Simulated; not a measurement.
# Molecular dynamics, with input and output: CH₃AlN (charge −1)

System: CH₃AlN, charge −1.
Method: RKS revPBE-d3bj/def2-SVP.

The geometry comes from this level: r2SCAN-D4/def2-TZVPD. Figures and captions count atoms from 1; the log counts them from 0 in places.

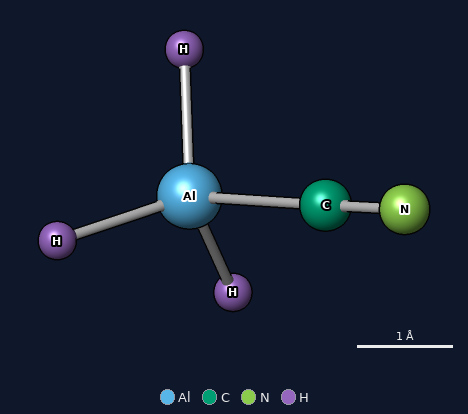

Figure 1. The input geometry (ball-and-stick view, seen at a tilt). Sticks mark near contacts. Bond lengths as drawn: Al–C 2.02 Å, Al–H 1.62 to 1.63 Å and C–N 1.16 Å.

**Input file**
```yaml
crystal:
  periodic: [false, false, false]
  atoms:
    - {symbol: Al, position_ang: [-0.006561, 0.007545, -0.635343]}
    - {symbol: C, position_ang: [0.006336, -0.010031, 1.388487]}
    - {symbol: N, position_ang: [0.026351, -0.030511, 2.550239]}
    - {symbol: H, position_ang: [1.548236, 0.022828, -1.107293]}
    - {symbol: H, position_ang: [-0.797162, 1.353133, -1.088944]}
    - {symbol: H, position_ang: [-0.777210, -1.342974, -1.107157]}
basis:
  gaussian: {orbitals: def2-SVP}
total_charge: -1
hamiltonian: {xc: {name: revPBE}, dispersion: d3bj}
md: {timestep: 1 fs, n_steps: 15, ensemble: nve, temperature: 500, initial_velocities: maxwell_boltzmann, seed: 699}
scf: {omitted_lower_state_checks: [starts]}
```

Command:
```bash
dft run in.yaml --threads 4 --pin off --events-out ev --progress --plain --max-ram 3916MiB
```

**Log**
```
Functional definition: revPBE
  name "revPBE"
  cite "Zhang & Yang, Phys. Rev. Lett. 80, 890 (1998) doi:10.1103/PhysRevLett.80.890"
  cite "Perdew, Burke & Ernzerhof, Phys. Rev. Lett. 77, 3865 (1996) doi:10.1103/PhysRevLett.77.3865"
  parameter kappa = 1.245
  parameter beta = 0.06672455060314922
  exchange = pbe_x(kappa = kappa, mu = beta*pi^2/3)
  correlation = pbe_c(beta = beta)
these checks for a lower state are left out or cut short: starts
697 factors; their error is unknown
mean field evaluation 1: about -9166.5298 eV, gradient 1.8e1 eV
mean field evaluation 2: about -9167.2357 eV, gradient 1.3e1 eV
mean field evaluation 4: about -9167.7573 eV, gradient 1.1e0 eV
mean field evaluation 8: about -9167.7268 eV, gradient 1.1e-1 eV
mean field -9167.72684720 eV, -336.9077475262 hartree, gradient 3.8e-5 eV, S^2 0.000000; 0 other end points of the search recorded, 0 dependent functions left out
the calculation of the forces begins
reference -9167.72689069 eV, -336.9077491245 hartree; 15, 15 occupied and 46, 46 virtual orbitals, 697 factors
md step     0: t =     0.00 fs  T =   500.0 K  F+E_penalty+E_count = -9167.93827943 eV  E_kin = 0.258520 eV  conserved = -9167.67975943 eV  (21 SCF iters)
these checks for a lower state are left out or cut short: starts, cluster_reference, orbital_swaps, neighbouring_geometries, increment
697 factors; their error is unknown
mean field evaluation 16: about -9167.7319 eV, gradient 6.4e-3 eV
mean field -9167.69820103 eV, -336.9066947987 hartree, gradient 7.5e-6 eV, S^2 0.000000; 0 other end points of the search recorded, 0 dependent functions left out
[... from here on the field's lines of each further geometry are left out, up to the last ...]
md step     1: t =     1.00 fs  T =   448.1 K  F+E_penalty+E_count = -9167.91044007 eV  E_kin = 0.231703 eV  conserved = -9167.67873660 eV  (27 SCF iters, 3 dispersion substeps)
md step     2: t =     2.00 fs  T =   411.6 K  F+E_penalty+E_count = -9167.89106528 eV  E_kin = 0.212807 eV  conserved = -9167.67825864 eV  (27 SCF iters, 3 dispersion substeps)
md step     3: t =     3.00 fs  T =   403.5 K  F+E_penalty+E_count = -9167.88731859 eV  E_kin = 0.208641 eV  conserved = -9167.67867779 eV  (27 SCF iters, 3 dispersion substeps)
md step     4: t =     4.00 fs  T =   412.7 K  F+E_penalty+E_count = -9167.89296919 eV  E_kin = 0.213371 eV  conserved = -9167.67959842 eV  (27 SCF iters, 3 dispersion substeps)
md step     5: t =     5.00 fs  T =   413.7 K  F+E_penalty+E_count = -9167.89415685 eV  E_kin = 0.213874 eV  conserved = -9167.68028292 eV  (27 SCF iters, 3 dispersion substeps)
md step     6: t =     6.00 fs  T =   386.9 K  F+E_penalty+E_count = -9167.88034316 eV  E_kin = 0.200049 eV  conserved = -9167.68029373 eV  (27 SCF iters, 3 dispersion substeps)
md step     7: t =     7.00 fs  T =   331.5 K  F+E_penalty+E_count = -9167.85112315 eV  E_kin = 0.171411 eV  conserved = -9167.67971190 eV  (27 SCF iters, 3 dispersion substeps)
md step     8: t =     8.00 fs  T =   263.8 K  F+E_penalty+E_count = -9167.81530080 eV  E_kin = 0.136375 eV  conserved = -9167.67892618 eV  (27 SCF iters, 3 dispersion substeps)
md step     9: t =     9.00 fs  T =   206.3 K  F+E_penalty+E_count = -9167.78502495 eV  E_kin = 0.106681 eV  conserved = -9167.67834389 eV  (27 SCF iters, 3 dispersion substeps)
md step    10: t =    10.00 fs  T =   176.3 K  F+E_penalty+E_count = -9167.76938193 eV  E_kin = 0.091163 eV  conserved = -9167.67821907 eV  (27 SCF iters, 3 dispersion substeps)
md step    11: t =    11.00 fs  T =   177.4 K  F+E_penalty+E_count = -9167.77032176 eV  E_kin = 0.091735 eV  conserved = -9167.67858636 eV  (27 SCF iters, 3 dispersion substeps)
md step    12: t =    12.00 fs  T =   199.0 K  F+E_penalty+E_count = -9167.78213063 eV  E_kin = 0.102883 eV  conserved = -9167.67924752 eV  (27 SCF iters, 3 dispersion substeps)
md step    13: t =    13.00 fs  T =   222.1 K  F+E_penalty+E_count = -9167.79465220 eV  E_kin = 0.114834 eV  conserved = -9167.67981821 eV  (27 SCF iters, 3 dispersion substeps)
md step    14: t =    14.00 fs  T =   231.0 K  F+E_penalty+E_count = -9167.79932498 eV  E_kin = 0.119423 eV  conserved = -9167.67990223 eV  (27 SCF iters, 3 dispersion substeps)
the calculation of the forces begins
reference -9167.58132309 eV, -336.9023996139 hartree; 15, 15 occupied and 46, 46 virtual orbitals, 697 factors
these checks for a lower state are left out or cut short: starts
697 factors; their error is unknown
mean field -9167.58127982 eV, -336.9023980235 hartree, gradient 7.2e-6 eV, S^2 0.000000; 0 other end points of the search recorded, 0 dependent functions left out
the calculation of the forces begins
reference -9167.58132309 eV, -336.9023996139 hartree; 15, 15 occupied and 46, 46 virtual orbitals, 697 factors
md step    15: t =    15.00 fs  T =   223.8 K  F+E_penalty+E_count = -9167.79512730 eV  E_kin = 0.115730 eV  conserved = -9167.67939747 eV  (11 SCF iters, 3 dispersion substeps)
```

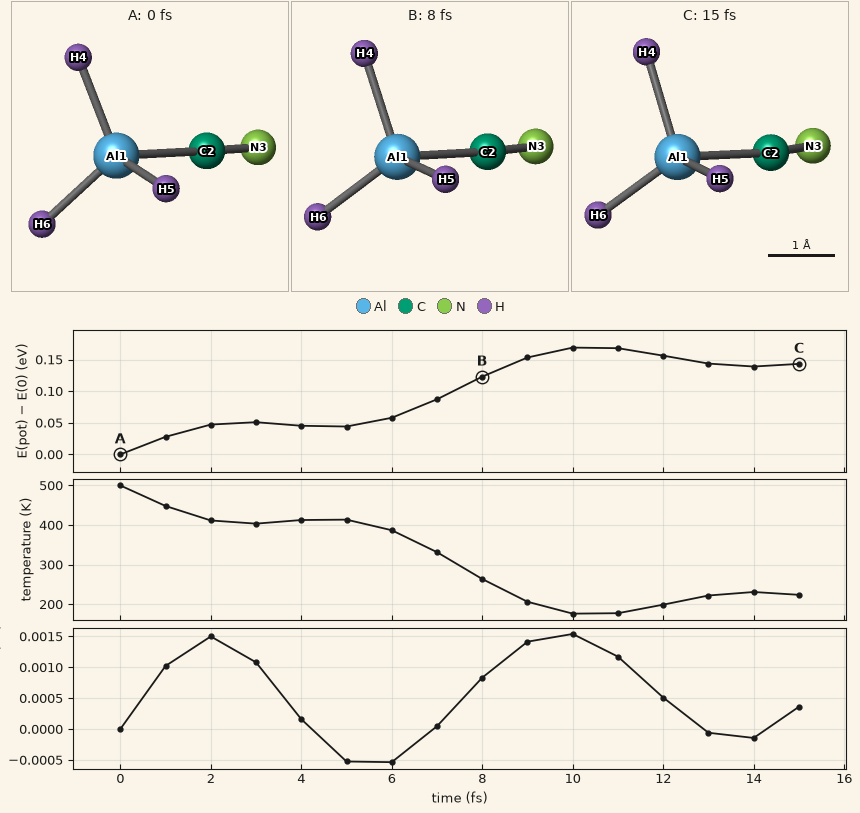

Figure 2. Frames of the molecular dynamics (ball-and-stick, seen at a tilt) above the curves, on which the letters mark them. The trajectory kept here has 16 frames over 15 fs. The temperature starts at 500 K, ranges from 176 to 500 K and averages 212 K over the second half. The potential energy ends 0.143 eV above its first value. The conserved quantity stays within 0.0021 eV. After an unweighted best fit of the last frame on the first, the root-mean-square displacement is 0.14 Å.

```
Total energy: -9167.79517058 eV, -336.9102583641 hartree
Atom 0 at    -0.021612     0.000929    -0.609764 Å, force     0.852497     0.198138    -0.570542 eV/Å
Atom 1 at    -0.040466     0.087947     1.365763 Å, force    -0.370078     0.150033    -1.746360 eV/Å
Atom 2 at     0.064781    -0.091949     2.506803 Å, force     0.164555    -0.198621     2.561579 eV/Å
Atom 3 at     1.642841    -0.031522    -0.852561 Å, force    -0.273611     0.038242    -0.164381 eV/Å
Atom 4 at    -0.636552     1.415561    -1.254164 Å, force    -0.121071    -0.401228     0.036813 eV/Å
Atom 5 at    -0.605901    -1.487690    -1.006992 Å, force    -0.252292     0.213436    -0.117110 eV/Å
Dipole moment:    -0.166924     0.035038     0.158053 e Å
Checks for a lower state left out: starts
```

**Trajectory as extended XYZ (Å, eV, eV/Å), 16 frames, from step=0 to step=15**
```
6
Properties=species:S:1:pos:R:3:forces:R:3 step=0 time_fs=0.0 energy=-9167.93828 temperature=500.0
Al   -0.0066    0.0075   -0.6353   -0.0059   0.0062   0.0270
C     0.0063   -0.0100    1.3885   -0.0219   0.0251  -2.0262
N     0.0264   -0.0305    2.5502    0.0280  -0.0309   2.2638
H     1.5482    0.0228   -1.1073    0.2117   0.0021  -0.0907
H    -0.7972    1.3531   -1.0889   -0.1067   0.1816  -0.0842
H    -0.7772   -1.3430   -1.1072   -0.1051  -0.1841  -0.0896
6
Properties=species:S:1:pos:R:3:forces:R:3 step=1 time_fs=1.0 energy=-9167.91044 temperature=448.1
Al   -0.0086    0.0074   -0.6330    0.0777  -0.0539   0.1055
C     0.0037   -0.0029    1.3884   -0.0728   0.0527  -2.8666
N     0.0290   -0.0350    2.5428    0.0564  -0.0640   3.1501
H     1.5470    0.0183   -1.0790    0.2955   0.0035  -0.1354
H    -0.7705    1.3560   -1.0905   -0.1973   0.2464  -0.1353
H    -0.7527   -1.3587   -1.0920   -0.1595  -0.1847  -0.1183
6
Properties=species:S:1:pos:R:3:forces:R:3 step=2 time_fs=2.0 energy=-9167.89106 temperature=411.6
Al   -0.0107    0.0071   -0.6306    0.1587  -0.1109   0.1283
C     0.0010    0.0042    1.3860   -0.1173   0.0765  -3.1077
N     0.0316   -0.0395    2.5375    0.0780  -0.0933   3.4598
H     1.5486    0.0139   -1.0519    0.3421   0.0045  -0.1674
H    -0.7457    1.3612   -1.0933   -0.2654   0.2799  -0.1761
H    -0.7297   -1.3762   -1.0779   -0.1961  -0.1567  -0.1369
6
Properties=species:S:1:pos:R:3:forces:R:3 step=3 time_fs=3.0 energy=-9167.88732 temperature=403.5
Al   -0.0126    0.0069   -0.6282    0.2397  -0.1555   0.0873
C    -0.0017    0.0114    1.3810   -0.1440   0.0756  -2.6674
N     0.0344   -0.0441    2.5346    0.0820  -0.0973   3.1143
H     1.5535    0.0095   -1.0265    0.3438   0.0054  -0.1863
H    -0.7235    1.3691   -1.0978   -0.3061   0.2722  -0.2021
H    -0.7087   -1.3952   -1.0651   -0.2154  -0.1004  -0.1458
6
Properties=species:S:1:pos:R:3:forces:R:3 step=4 time_fs=4.0 energy=-9167.89297 temperature=412.7
Al   -0.0145    0.0066   -0.6257    0.3230  -0.1805  -0.0147
C    -0.0046    0.0187    1.3740   -0.1469   0.0366  -1.6548
N     0.0371   -0.0487    2.5338    0.0627  -0.0625   2.2202
H     1.5616    0.0051   -1.0029    0.3005   0.0068  -0.1934
H    -0.7042    1.3795   -1.1042   -0.3188   0.2203  -0.2108
H    -0.6896   -1.4152   -1.0538   -0.2204  -0.0207  -0.1465
6
Properties=species:S:1:pos:R:3:forces:R:3 step=5 time_fs=5.0 energy=-9167.89416 temperature=413.7
Al   -0.0163    0.0062   -0.6232    0.4089  -0.1833  -0.1645
C    -0.0076    0.0260    1.3656   -0.1273  -0.0396  -0.3173
N     0.0400   -0.0534    2.5346    0.0220   0.0107   1.0173
H     1.5727    0.0008   -0.9811    0.2193   0.0089  -0.1916
H    -0.6879    1.3921   -1.1126   -0.3076   0.1296  -0.2025
H    -0.6727   -1.4354   -1.0438   -0.2153   0.0737  -0.1414
6
Properties=species:S:1:pos:R:3:forces:R:3 step=6 time_fs=6.0 energy=-9167.88034 temperature=386.9
Al   -0.0179    0.0058   -0.6208    0.4964  -0.1658  -0.3414
C    -0.0107    0.0333    1.3570   -0.0926  -0.1403   1.0632
N     0.0428   -0.0581    2.5361   -0.0323   0.1098  -0.2247
H     1.5858   -0.0034   -0.9611    0.1125   0.0119  -0.1844
H    -0.6746    1.4060   -1.1230   -0.2792   0.0117  -0.1798
H    -0.6578   -1.4548   -1.0352   -0.2047   0.1726  -0.1329
6
Properties=species:S:1:pos:R:3:forces:R:3 step=7 time_fs=7.0 energy=-9167.85112 temperature=331.5
Al   -0.0194    0.0053   -0.6186    0.5823  -0.1329  -0.5214
C    -0.0139    0.0404    1.3492   -0.0529  -0.2470   2.2542
N     0.0456   -0.0627    2.5374   -0.0899   0.2162  -1.2879
H     1.6000   -0.0075   -0.9429   -0.0054   0.0158  -0.1747
H    -0.6639    1.4199   -1.1351   -0.2413  -0.1181  -0.1470
H    -0.6449   -1.4726   -1.0279   -0.1928   0.2661  -0.1232
6
Properties=species:S:1:pos:R:3:forces:R:3 step=8 time_fs=8.0 energy=-9167.81530 temperature=263.8
Al   -0.0206    0.0047   -0.6165    0.6633  -0.0905  -0.6810
C    -0.0171    0.0474    1.3432   -0.0180  -0.3415   3.1035
N     0.0484   -0.0671    2.5378   -0.1407   0.3112  -2.0346
H     1.6142   -0.0115   -0.9264   -0.1208   0.0202  -0.1652
H    -0.6556    1.4327   -1.1486   -0.2011  -0.2449  -0.1086
H    -0.6339   -1.4879   -1.0217   -0.1827   0.3456  -0.1140
6
Properties=species:S:1:pos:R:3:forces:R:3 step=9 time_fs=9.0 energy=-9167.78502 temperature=206.3
Al   -0.0217    0.0041   -0.6146    0.7358  -0.0436  -0.8016
C    -0.0204    0.0541    1.3397    0.0036  -0.4085   3.5297
N     0.0510   -0.0714    2.5369   -0.1763   0.3788  -2.3951
H     1.6272   -0.0152   -0.9114   -0.2225   0.0248  -0.1574
H    -0.6492    1.4432   -1.1632   -0.1640  -0.3564  -0.0691
H    -0.6246   -1.4999   -1.0167   -0.1766   0.4050  -0.1065
6
Properties=species:S:1:pos:R:3:forces:R:3 step=10 time_fs=10.0 energy=-9167.76938 temperature=176.3
Al   -0.0224    0.0036   -0.6130    0.7965   0.0044  -0.8712
C    -0.0236    0.0604    1.3391    0.0051  -0.4357   3.5005
N     0.0535   -0.0754    2.5343   -0.1896   0.4060  -2.3437
H     1.6380   -0.0188   -0.8980   -0.3029   0.0293  -0.1521
H    -0.6444    1.4503   -1.1784   -0.1335  -0.4437  -0.0321
H    -0.6170   -1.5079   -1.0126   -0.1757   0.4397  -0.1014
6
Properties=species:S:1:pos:R:3:forces:R:3 step=11 time_fs=11.0 energy=-9167.77032 temperature=177.4
Al   -0.0229    0.0030   -0.6118    0.8431   0.0515  -0.8863
C    -0.0268    0.0664    1.3412   -0.0192  -0.4133   3.0183
N     0.0559   -0.0791    2.5300   -0.1748   0.3825  -1.8829
H     1.6460   -0.0220   -0.8860   -0.3569   0.0332  -0.1497
H    -0.6408    1.4531   -1.1939   -0.1116  -0.5014  -0.0003
H    -0.6110   -1.5118   -1.0096   -0.1807   0.4475  -0.0991
6
Properties=species:S:1:pos:R:3:forces:R:3 step=12 time_fs=12.0 energy=-9167.78213 temperature=199.0
Al   -0.0230    0.0024   -0.6109    0.8736   0.0963  -0.8512
C    -0.0301    0.0721    1.3458   -0.0730  -0.3355   2.1223
N     0.0582   -0.0825    2.5245   -0.1279   0.3021  -1.0451
H     1.6506   -0.0249   -0.8755   -0.3815   0.0364  -0.1500
H    -0.6383    1.4511   -1.2094   -0.0994  -0.5264   0.0240
H    -0.6068   -1.5114   -1.0075   -0.1917   0.4271  -0.0999
6
Properties=species:S:1:pos:R:3:forces:R:3 step=13 time_fs=13.0 energy=-9167.79465 temperature=222.1
Al   -0.0229    0.0018   -0.6102    0.8861   0.1374  -0.7768
C    -0.0334    0.0775    1.3521   -0.1562  -0.2034   0.9048
N     0.0604   -0.0857    2.5182   -0.0491   0.1658   0.0893
H     1.6515   -0.0275   -0.8663   -0.3757   0.0384  -0.1528
H    -0.6368    1.4441   -1.2247   -0.0971  -0.5176   0.0391
H    -0.6045   -1.5069   -1.0063   -0.2081   0.3793  -0.1035
6
Properties=species:S:1:pos:R:3:forces:R:3 step=14 time_fs=14.0 energy=-9167.79932 temperature=231.0
Al   -0.0224    0.0014   -0.6099    0.8795   0.1725  -0.6778
C    -0.0368    0.0827    1.3591   -0.2612  -0.0311  -0.4668
N     0.0626   -0.0888    2.5120    0.0544  -0.0117   1.3684
H     1.6488   -0.0297   -0.8587   -0.3393   0.0391  -0.1577
H    -0.6362    1.4321   -1.2397   -0.1045  -0.4752   0.0436
H    -0.6041   -1.4988   -1.0061   -0.2289   0.3065  -0.1096
6
Properties=species:S:1:pos:R:3:forces:R:3 step=15 time_fs=15.0 energy=-9167.79513 temperature=223.8
Al   -0.0216    0.0009   -0.6098    0.8525   0.1981  -0.5705
C    -0.0405    0.0879    1.3658   -0.3701   0.1500  -1.7464
N     0.0648   -0.0919    2.5068    0.1646  -0.1986   2.5616
H     1.6428   -0.0315   -0.8526   -0.2736   0.0382  -0.1644
H    -0.6366    1.4156   -1.2542   -0.1211  -0.4012   0.0368
H    -0.6059   -1.4877   -1.0070   -0.2523   0.2134  -0.1171
```

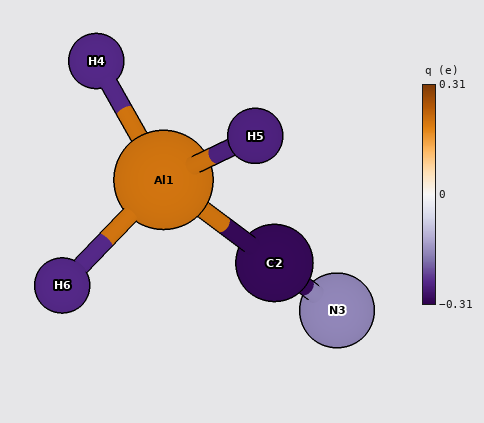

Figure 3. Mulliken charges, as the colour of each atom (ball-and-stick view, seen at a tilt; atoms are numbered from 1 in the order of the input). By element: Al +0.20, C −0.29, N −0.16 and H −0.26 to −0.24 e.

**Summary**

- outcome: finished
- mean temperature over the second half: 212 K
- trajectory: 15 steps, 15 fs
- ensemble: nve
- temperature in the input: 500 K
- time step: 1 fs
- potential energy (last step): −9167.7952 eV
- mean-field energy (last step): −9167.5813 eV
- dispersion energy (last step): −0.2138 eV
- SCF solution under orbital rotations (last step): stable
- largest force (length of the vector) (last step): 2.575 eV/Å
- hardware: 4 threads of Arm Neoverse V2, 95 GiB of memory available, shared host
- wall time: 5.5 s (CPU time 17 s)
- peak memory: 0.13 GiB

So short a trajectory is not equilibrated.
